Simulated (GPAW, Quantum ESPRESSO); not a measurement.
The Cu L₃ edge of atom 2 in CuRhO2 (R-3m), with 2 O at 1.91 Å (linear, site symmetry -3m), was computed in 2 ways: full core hole (charged cell) and no core hole. Program and functional: GPAW, LDA, Gaussian full width 0.9 eV up to 4 eV, rising linearly to 3.5 eV at 25 eV; cells of 4 and 16 atoms (the run without a hole in the smaller).

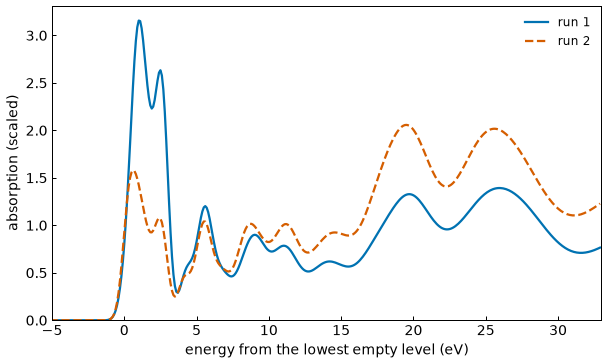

Each run is counted from its own lowest empty level or Fermi level and scaled to a mean of 1 over its first 20 eV.

The database entry behind the starting cell differs from later determinations by our own check (c about 0.4 % long), so it need not match the best structure at ambient conditions.

Q: Which run is which?

Run 1: no core hole (area from −2 to 6 eV 9.7, main maxima 1.0 eV (3.16), 2.5 eV (2.63), 19.7 eV (1.33) and 25.9 eV (1.39)). Run 2: full core hole (charged cell) (area from −2 to 6 eV 5.6, main maxima 0.6 eV (1.58), 2.4 eV (1.08), 19.5 eV (2.06) and 25.6 eV (2.02)). With each curve scaled to its own mean, the area from −2 to 6 eV with the hole is 5.6 against 9.7, and the centre of weight from −1 to 20 eV moves by +2.8 eV (first and strongest maxima below 20 eV: 1.0 eV (3.16), 2.5 eV (2.63) and 19.7 eV (1.33) without the hole, 0.6 eV (1.58), 2.4 eV (1.08) and 19.5 eV (2.06) with it): the weight at the onset falls.

Measured cost of the runs behind these results (GPAW, LDA, spin-polarised, CuRhO2, cutoff 500 eV), all on 4 MPI ranks of Arm Neoverse V2, shared host:

| run | atoms | k-mesh | spectrum's k-mesh | empty bands | core hole | wall time |
| --- | --- | --- | --- | --- | --- | --- |
| SCF | 4 | 9×9×9 | – | – | – | 2.1 min |
| core-level spectrum | 4 | 9×9×9 | 6×6×6 | 36 | – | 5.1 min |
| core-level spectrum | 16 | 3×3×3 | 3×3×3 | 134 | FCH | 4.6 min |

[Hosts, paths, dates, database ids (printed as entryN), source tags and the programs' standing remarks are cut or masked in the printed files.]

[Lists of maxima count a maximum above −3 eV only where it reaches 4 % of the highest in the window and stands out from its surroundings by 2 % of it (1.5 % where it reaches 55 %); shoulders and weaker maxima are passed over, and of the rest the first, up to two pre-edge ones and the few strongest are named.]

[This study's Quantum ESPRESSO runs used version 7.5.]
